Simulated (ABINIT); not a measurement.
# Vibrational spectrum of crystalline BP

BP (space group F4̄3m, No. 216), with a = 4.547 Å. The phonons were computed with PBE in ABINIT from force constants that density-functional perturbation theory gave on 4 × 4 × 4 wavevectors (a plane-wave cutoff of 816 eV and 8 × 8 × 8 k-points), at the computed lattice constants. Acoustic and optical branches have colours of their own. The density of states beside it is slightly smoothed.

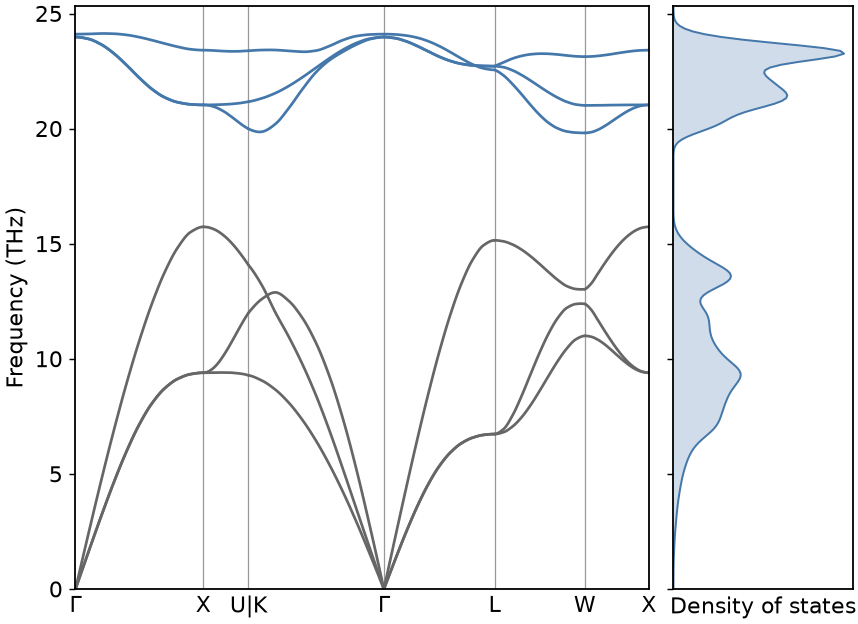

Six branches are drawn, three for each of the two atoms of the primitive cell. The top of the dispersion is 24.14 THz, reached between Γ and X, about 20 % of the way from Γ. Between 15.74 and 19.82 THz there are no modes; this gap parts the acoustic from the optical branches. The density of states peaks near 23.26 THz; half of all modes lie below 15.74 THz. The slopes of the acoustic branches next to Γ give speeds of sound towards X of 7.2 km/s for the two transverse waves and 10.8 km/s for the longitudinal one. Along Γ–X, for example, the two lowest branches coincide: they are the transverse acoustic pair, which reaches 9.40 THz at X. At 300 K the thermal energy kT corresponds to 6.25 THz; the harmonic heat capacity then reaches 59 % of the classical 3R per mole of atoms.

Measured cost of this study's runs, whether or not they are used above (ABINIT, PBE, BP, 2 atoms, k-mesh 8×8×8, cutoff 30 Ha), on shared hosts:

| run | q-mesh | hardware | wall time |
| --- | --- | --- | --- |
| single point | – | 2 MPI ranks of Intel Xeon at 2.70GHz | 3.7 s |
| phonons by linear response | 4×4×4 | 2 MPI ranks of Intel Xeon at 2.70GHz | 24 min |
| phonon dispersion | 4×4×4 | 1 thread of Intel Xeon at 2.70GHz | 1.3 s |

Each time is that of one step. Some steps read the files of earlier runs, which need not all be listed here.
